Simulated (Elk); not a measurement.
**AlAs: optical spectrum from first principles**

Wanted: where AlAs starts to absorb, how strongly, and its refractive index.

Method: DFT, PBE, all-electron APW+lo, Dirac cores, scalar-relativistic bands, independent-particle optical response without local fields, in Elk 11.2.3 (patched build).

**1. Set-up**

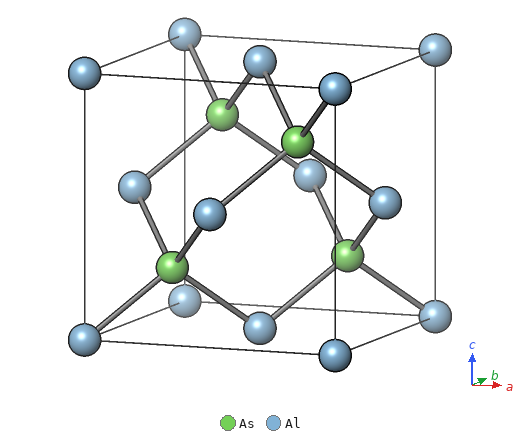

The starting structure, seen slightly off an axis (arsenic green, aluminium light blue). This picture shows the conventional cell, with its axes. Bonds to atoms that aren't drawn are left out. Some periodic images of atoms are drawn too.

**2. Ground state**

First the ground state: is it a metal or has it a gap?

This step: DFT, PBE, all-electron APW+lo, Dirac cores, scalar-relativistic bands, ground state (Elk 11.2.3 (patched build)).

elk.in reads:

```
tasks
  0
  120

xctype
  20

nempty
  12

lorbcnd
  .true.

rgkmax
  7.0

swidth
  0.0018375

maxscl
  100

epsengy
  1e-05

sppath
  './'

avec
  0.000000000000 5.348680823141 5.348680823141
  5.348680823141 0.000000000000 5.348680823141
  5.348680823141 5.348680823141 0.000000000000

atoms
  2
  'As.in'
  1
  0.750000000000 0.750000000000 0.750000000000   0.000 0.000 0.000
  'Al.in'
  1
  0.000000000000 0.000000000000 0.000000000000   0.000 0.000 0.000

ngridk
  11 11 11
```

Command:

```sh
OMP_NUM_THREADS=4 elk
```

Numbers of over 12 decimals in the logs are rounded to 6 here.

Output:

```text
┌─────────────────────────┐
│ Elk code version 11.2.3 │
└─────────────────────────┘

All units are atomic (Hartree, Bohr, etc.)

┌─────────────────────────────────────────────────┐
│ Ground-state run starting from atomic densities │
└─────────────────────────────────────────────────┘

Lattice vectors :
   0.000000000       5.348680823       5.348680823
   5.348680823       0.000000000       5.348680823
   5.348680823       5.348680823       0.000000000

Reciprocal lattice vectors :
 -0.5873584081      0.5873584081      0.5873584081
  0.5873584081     -0.5873584081      0.5873584081
  0.5873584081      0.5873584081     -0.5873584081

Unit cell volume      :    306.0342570
Brillouin zone volume :   0.8105308728

Muffin-tin inner radius fraction :   0.1000000000E-01

Nuclei treated as point charges

Species : 1 (As)
 parameters loaded from : As.in
 name : arsenic
 nuclear charge    :   -33.00000000
 electronic charge :    33.00000000
 atomic mass :    136573.7220
 muffin-tin radius :    2.390657462
 number of radial points in muffin-tin :    993
 inner part over the whole radius :   0.9873314957E-02
 number on inner part of muffin-tin    :    702
 approximate nuclear radius :   0.7712558785E-04
 number of mesh points to nuclear radius :    341
 atomic positions (lattice), magnetic fields (Cartesian) :
  1 :   0.00000000  0.00000000  0.00000000    0.00000000  0.00000000  0.00000000

Species : 2 (Al)
 parameters loaded from : Al.in
 name : aluminium
 nuclear charge    :   -13.00000000
 electronic charge :    13.00000000
 atomic mass :    49184.33496
 muffin-tin radius :    2.191436007
 number of radial points in muffin-tin :    793
 inner part over the whole radius :   0.9832858087E-02
 number on inner part of muffin-tin    :    552
 approximate nuclear radius :   0.5839653600E-04
 number of mesh points to nuclear radius :    244
 atomic positions (lattice), magnetic fields (Cartesian) :
  1 :   0.25000000  0.25000000  0.25000000    0.00000000  0.00000000  0.00000000

Total number of atoms per unit cell :    2
Total muffin-tin volume :    101.3156209
 ratio of muffin-tin to unit cell volume :   0.3310597379

Spin treatment :
 spin-unpolarised

Number of Bravais lattice symmetries :   48
Number of crystal symmetries         :   24
Crystal has no inversion symmetry
Complex Hermitian eigensolver will be used

k-point grid :     11    11    11
k-point offset :    0.000000000       0.000000000       0.000000000
k-point set is reduced with full crystal symmetry group
Total number of k-points :       91

Muffin-tin radius times maximum |G+k| :    7.000000000
 using average radius
Maximum |G+k| for APW functions       :    3.055371981
Maximum (1/2)|G+k|²                   :    4.667648970
Maximum |G| for potential and density :    12.00000000
Constant for pseudocharge density :    7
 order of it for each species :   14  14
 order of it for pair densities of each species (exact exchange by exxq0 0: 14) :   11   8
Radial integration step length :    1

G-vector grid sizes :     30    30    30
Number of G-vectors :     8873

Maximum angular momentum used for
 APW functions            :    8
 outer part of muffin-tin :    6
 inner part of muffin-tin :    2

Total nuclear charge    :   -46.00000000
Total core charge       :    22.00000000
Total valence charge    :    24.00000000
Total excess charge     :    0.000000000
Total electronic charge :    46.00000000

Effective Wigner radius, rₛ :    1.166741201

Number of empty states         :     24
Total number of valence states :     37
Total number of core states    :     22

Conduction state local-orbitals added automatically
Third-order local-orbitals added for an l without core states : F
Total number of local-orbitals :    120

Exchange-correlation functional :     20     0     0
 Perdew-Burke-Ernzerhof, Phys. Rev. Lett. 77, 3865 (1996)
 gradient requirement :    1
 generalised gradient approximation (GGA)

Smearing type :    3
 Fermi-Dirac
Smearing width :   0.1837500000E-02
Effective electronic temperature (K) :    580.2366081

Mixing type :    3
 Broyden mixing, J. Phys. A: Math. Gen. 17, L317 (1984)

Kohn-Sham potential initialised from atomic data

┌──────────────────────────────┐
│ Self-consistent loop started │
└──────────────────────────────┘

┌─────────────────┐
│ Loop number : 1 │
└─────────────────┘

Energies :
 Fermi                       :     0.88473892171471E-01
 sum of occupied eigenvalues :     -1440.9617221206
 electron kinetic            :      2555.7204523597
 core electron kinetic       :      2311.2723239162
 Coulomb                     :     -4957.4173863243
 Coulomb potential           :     -3857.8739417655
 nuclear-nuclear             :     -301.74812129910
 electron-nuclear            :     -5458.7742535290
 Hartree                     :      803.10498850373
 Madelung                    :     -3028.4804154416
 xc potential                :     -138.80823271489
 exchange                    :     -100.45901820386
 correlation                 :     -2.114501
 electron entropic           :    -0.51337817460711E-11
 total energy                :     -2504.2704534335

Density of states at Fermi energy :   0.7287993815E-07
 (states/Hartree/unit cell)

Estimated indirect band gap :   0.7121350026E-01
 from k-point 1 to k-point 46
Estimated direct band gap   :   0.8553578296E-01
 at k-point 1

Charges :
 core                        :    22.00000000
 valence                     :    24.00000000
 interstitial                :    3.035719334
 muffin-tins (core leakage)
  species : 1 (As)
   atom 1                    :    31.78871783     (  0.1535258453E-03)
  species : 2 (Al)
   atom 1                    :    11.17556284     (  0.5061518205E-03)
 total in muffin-tins        :    42.96428067
 total calculated charge     :    45.99926271
 total charge                :    46.00000000
 error                       :   0.7372933084E-03

┌─────────────────┐
│ Loop number : 2 │
└─────────────────┘

Energies :
 Fermi                       :     0.89423517173078E-01
 sum of occupied eigenvalues :     -1440.9101371100
 electron kinetic            :      2554.2264659002
 core electron kinetic       :      2310.4606701989
 Coulomb                     :     -4957.4033109582
 Coulomb potential           :     -3857.8850487757
 nuclear-nuclear             :     -301.74812129910
 electron-nuclear            :     -5458.7347472795
 Hartree                     :      803.07955762043
 Madelung                    :     -3028.4607865703
 xc potential                :     -137.25155423441
 exchange                    :     -100.45797612088
 correlation                 :     -2.114513
 electron entropic           :    -0.52795191554875E-11
 total energy                :     -2505.7493342174

Density of states at Fermi energy :   0.7503661837E-07
 (states/Hartree/unit cell)

Estimated indirect band gap :   0.7097497469E-01
 from k-point 1 to k-point 46
Estimated direct band gap   :   0.8540170770E-01
 at k-point 1

Charges :
 core                        :    22.00000000
 valence                     :    24.00000000
 interstitial                :    3.036899378
 muffin-tins (core leakage)
  species : 1 (As)
   atom 1                    :    31.78663148     (  0.1535654221E-03)
  species : 2 (Al)
   atom 1                    :    11.17646915     (  0.5059705295E-03)
 total in muffin-tins        :    42.96310062
 total calculated charge     :    45.99926300
 total charge                :    46.00000000
 error                       :   0.7370015121E-03

RMS change in Kohn-Sham potential (target) :   0.5479373454     (  0.1000000000E-05)
Absolute change in total energy (target)   :    1.478880784     (  0.1000000000E-04)

[... 12 loops left out ...]

┌──────────────────┐
│ Loop number : 15 │
└──────────────────┘

Energies :
 Fermi                       :     0.182885
 sum of occupied eigenvalues :     -1436.2363036033
 electron kinetic            :      2555.3439238362
 core electron kinetic       :      2311.0324053498
 Coulomb                     :     -4956.7691286925
 Coulomb potential           :     -3858.3729640236
 nuclear-nuclear             :     -301.74812129910
 electron-nuclear            :     -5456.9509411692
 Hartree                     :      801.92993377577
 Madelung                    :     -3027.5826466807
 xc potential                :     -133.20726341583
 exchange                    :     -100.41151917419
 correlation                 :     -2.115672
 electron entropic           :    -0.21755589220030E-09
 total energy                :     -2503.9523961750

Density of states at Fermi energy :   0.3871129420E-05
 (states/Hartree/unit cell)

Estimated indirect band gap :   0.5493724110E-01
 from k-point 1 to k-point 46
Estimated direct band gap   :   0.7561832779E-01
 at k-point 1

Charges :
 core                        :    22.00000000
 valence                     :    24.00000000
 interstitial                :    3.108872905
 muffin-tins (core leakage)
  species : 1 (As)
   atom 1                    :    31.66850899     (  0.1535827886E-03)
  species : 2 (Al)
   atom 1                    :    11.22261811     (  0.4921404612E-03)
 total in muffin-tins        :    42.89112710
 total calculated charge     :    45.99928184
 total charge                :    46.00000000
 error                       :   0.7181618208E-03

RMS change in Kohn-Sham potential (target) :   0.2256087507E-07 (  0.1000000000E-05)
Absolute change in total energy (target)   :   0.6734620001E-05 (  0.1000000000E-04)

Convergence targets achieved

┌──────────────────┐
│ Loop number : 16 │
└──────────────────┘

Energies :
 Fermi                       :     0.182885
 sum of occupied eigenvalues :     -1436.2363040344
 electron kinetic            :      2555.3439232336
 core electron kinetic       :      2311.0324050664
 Coulomb                     :     -4956.7691286465
 Coulomb potential           :     -3858.3729638647
 nuclear-nuclear             :     -301.74812129910
 electron-nuclear            :     -5456.9509412028
 Hartree                     :      801.92993385540
 Madelung                    :     -3027.5826467141
 xc potential                :     -133.20726340328
 exchange                    :     -100.41151917233
 correlation                 :     -2.115672
 electron entropic           :    -0.21755642984146E-09
 total energy                :     -2503.9523967299

Density of states at Fermi energy :   0.3871139599E-05
 (states/Hartree/unit cell)

Estimated indirect band gap :   0.5493723154E-01
 from k-point 1 to k-point 46
Estimated direct band gap   :   0.7561831797E-01
 at k-point 1

Charges :
 core                        :    22.00000000
 valence                     :    24.00000000
 interstitial                :    3.108872858
 muffin-tins (core leakage)
  species : 1 (As)
   atom 1                    :    31.66850903     (  0.1535827882E-03)
  species : 2 (Al)
   atom 1                    :    11.22261811     (  0.4921404527E-03)
 total in muffin-tins        :    42.89112714
 total calculated charge     :    45.99928184
 total charge                :    46.00000000
 error                       :   0.7181617632E-03

┌──────────────────────────────┐
│ Self-consistent loop stopped │
└──────────────────────────────┘

Warning : core states of species 1 leak from the muffin-tin :   0.1535827882E-03

Warning : core states of species 2 leak from the muffin-tin :   0.4921404527E-03

Wrote STATE.OUT
```

Wall time 9.8 s (4 threads of AMD EPYC 9B45 (Zen 5), shared host); peak memory 0.1 GiB; 33 s of CPU time.

Read-outs, printed or worked out from the files:

- total energy: -2504 Ha
- Fermi energy: 4.977 eV
- DOS at the Fermi level: 1.42e-7 states/eV/cell
- gap on the k-mesh: 1.495 eV
- direct gap on the mesh: 2.058 eV

There is a gap, 1.49 eV on this mesh (points off the mesh can give less), so no carriers' term is needed.

**3. Independent particles**

The spectrum is a sum over vertical transitions between filled and empty bands at the fixed density, so many empty bands are needed.

This step: DFT, PBE, all-electron APW+lo, Dirac cores, scalar-relativistic bands, independent-particle optical response without local fields (Elk 11.2.3 (patched build)).

Changes to elk.in since step 2:

```diff
@@ -1,4 +1,6 @@
 tasks
-  0
-  120
+  121
+
+optcomp
+  1 1
 
@@ -17,9 +19,7 @@
 swidth
-  0.0018375
+  0.0055124
 
-maxscl
-  100
-
-epsengy
-  1e-05
+wplot
+  400 100 0
+  0.0 0.51449
```

Command:

```sh
OMP_NUM_THREADS=4 elk
```

Output:

```text
┌─────────────────────────────────┐
│ Elk code version 11.2.3 started │
└─────────────────────────────────┘

Info(readinput): the functional depends on the density's gradient
 muffin-tin radial points multiplied by    2.00000
 (not where nrmtscf is given)

┌────────────────────┐
│ Current task : 121 │
└────────────────────┘
Info(checkmt): changed muffin-tin radius of species 1 (As) from   2.4000 to   2.3907
Info(checkmt): changed muffin-tin radius of species 2 (Al) from   2.2000 to   2.1914

Info(findsymcrys): atomic basis shift (lattice) :
  0.2500000000      0.2500000000      0.2500000000
See GEOMETRY.OUT for new atomic positions

Info(dielectric):
 dielectric tensor written to EPSILON_ij.OUT
 optical conductivity written to SIGMA_ij.OUT
 for components
  i = 1, j = 1

┌──────────────────┐
│ Elk code stopped │
└──────────────────┘
```

It took 1.3 s on 4 threads; peak memory 0.04 GiB.

Numbers from this step:

| Quantity | Value |
| --- | --- |
| electronic dielectric constant ε∞, mean over x, y and z (by symmetry where fewer were run) | 9.893 |
| main peak of Im epsilon, first axis | 4.229 eV |

Values under the direct gap are tails of Lorentzian lines. Im ε, E ∥ x against photon energy; read off at these points:

```csv
photon energy (eV),"Im ε, E ∥ x"
0.0,0
1.0,0.177
2.0,1.10
3.0,8.03
4.0,21.5
4.2,28.2
5.0,16.9
6.0,6.71
7.0,5.17
8.0,2.78
9.0,2.03
10.0,1.47
11.0,0.846
12.0,0.572
13.0,0.397
```

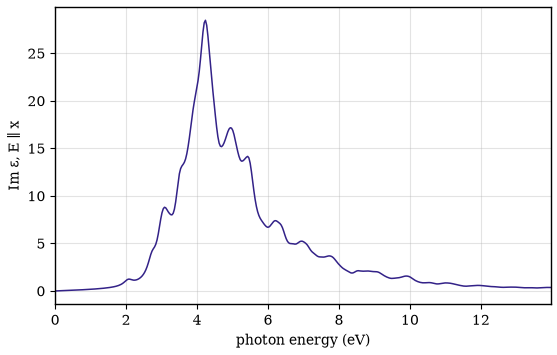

Im ε, E ∥ x, plotted against photon energy.

Table of Re ε, E ∥ x by photon energy:

```
photon energy (eV)  Re ε, E ∥ x
                 0         9.89
                 1         10.4
                 2         12.7
                 3         17.4
                 4         14.9
                 5        -2.93
                 6        -4.68
                 7        -4.08
                 8        -3.86
                 9        -2.42
                10        -2.08
                11        -1.29
                12       -0.908
                13       -0.566
```

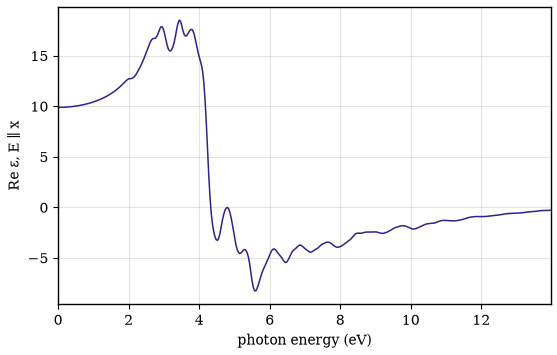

Re ε, E ∥ x against photon energy.

Values under the direct gap are tails of Lorentzian lines. The loss function −Im 1/ε at q → 0, E ∥ x by energy loss; read off at these points:

```csv
energy loss (eV),"loss function −Im 1/ε at q → 0, E ∥ x"
0,0
1,0.00163
2,0.00679
3,0.0219
4,0.0314
5,0.0574
6,0.100
7,0.119
8,0.123
9,0.203
10,0.226
11,0.354
12,0.497
13,0.830
```

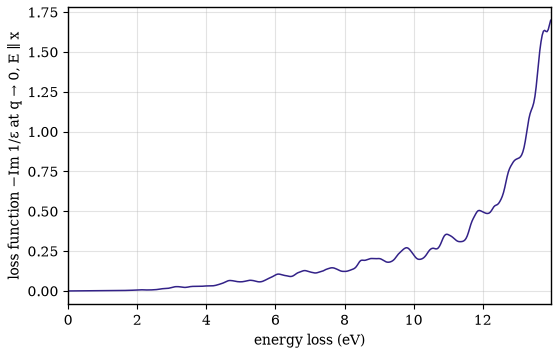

Loss function −Im 1/ε at q → 0, E ∥ x against energy loss.

The reflectivity at normal incidence, E ∥ x has structure finer than the step of the table below, so its rows give means over 1 eV, whole bins alone (the curve runs from 0 to 14.0 eV). Peaks (eV: height): 4.3: 57.8, 5.6: 63.8, 6.5: 59.8, 8.1: 63.5, 9.4: 61.7, 10.3: 65.6, 11.5: 65.4.

The reflectivity at normal incidence, E ∥ x by photon energy; means over each step:

| photon energy (eV) | reflectivity at normal incidence, E ∥ x (%) |
| --- | --- |
| 1 | 27.9 |
| 2 | 31.7 |
| 3 | 39.3 |
| 4 | 50.7 |
| 5 | 54.0 |
| 6 | 58.1 |
| 7 | 56.2 |
| 8 | 59.4 |
| 9 | 57.0 |
| 10 | 59.2 |
| 11 | 60.8 |
| 12 | 59.3 |
| 13 | 55.5 |

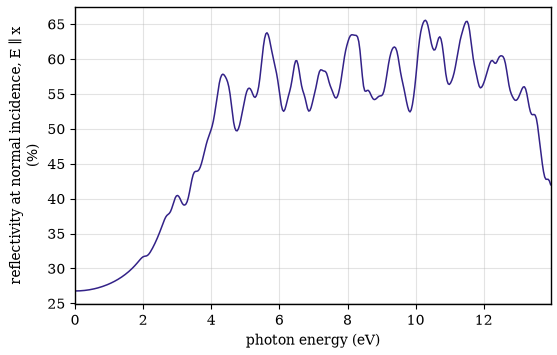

Reflectivity at normal incidence, E ∥ x against photon energy.

Refractive index n and extinction k against photon energy:

| photon energy (eV) | n | k |
| --- | --- | --- |
| 0 | 3.15 | 0 |
| 1 | 3.23 | 0.0274 |
| 2 | 3.57 | 0.155 |
| 3 | 4.28 | 0.940 |
| 4 | 4.53 | 2.38 |
| 5 | 2.67 | 3.17 |
| 6 | 1.32 | 2.54 |
| 7 | 1.12 | 2.31 |
| 8 | 0.670 | 2.08 |
| 9 | 0.608 | 1.67 |
| 10 | 0.483 | 1.52 |
| 11 | 0.355 | 1.19 |
| 12 | 0.287 | 0.995 |
| 13 | 0.250 | 0.793 |

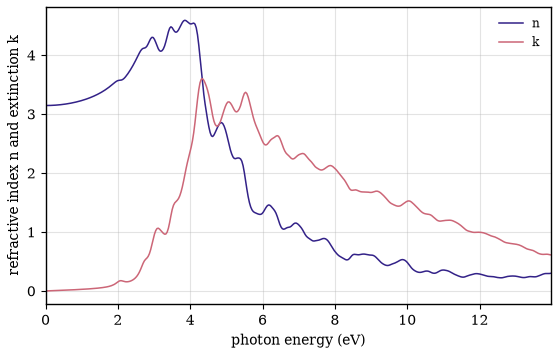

Refractive index n and extinction k, plotted against photon energy.

From ε follow the optical constants at some laser and lamp lines:

```csv
wavelength (nm),n,k,R (%),1/α
1064,3.26,0.034,28.2,2.5 µm
800,3.37,0.055,29.5,1.2 µm
633,3.56,0.136,31.5,370 nm
532,3.74,0.165,33.5,257 nm
308,4.53,2.441,50.4,10 nm
248,2.67,3.170,54.6,6.2 nm
193,1.23,2.629,58.6,5.8 nm
```

Below the direct gap, k and the depth come from the tails of the Lorentzian lines, not from transitions.

Rows near the edge hang on the gap, which this functional as a rule makes too small, and phonon-assisted absorption is left out.

**4. What came out**

```yaml
electronic_dielectric_constant_eps_infinity_mean_over_x_y_and_z_by_symmetry_where_fewer_were_run_independent_particles: 9.89
main_peak_of_im_epsilon_first_axis: 4.23 eV
```

What this shows: At this level (PBE, independent particles) AlAs has ε∞ = 9.89 and n = 3.20 at 1550 nm, and Im ε peaks at 4.2 eV. On the mesh the gap is 1.49 eV and the least direct gap 2.06 eV, so on this mesh the band edges lie at different points. Distinct maxima of Im ε, read by a parabola through the highest points, lie at 4.23 eV (28) and 4.94 eV (17). Excitons and phonon-assisted transitions are missing, and so are local fields; PBE gaps are as a rule too small, which pulls the onset down and ε∞ up. The sum runs over mesh points, so small or evenly spaced maxima can still be ripples of the mesh.

[Machine, clock and banner lines and Python warnings are left out of the logs.]

[Logs are printed without paths, hosts, clocks, repeated set-up lines and the standing remarks that a program may print on its own settings, such as how far it seeks lower states.]

[Hosts, paths, dates, database ids (printed as entryN), source tags and the programs' standing remarks are cut or masked in the printed files.]
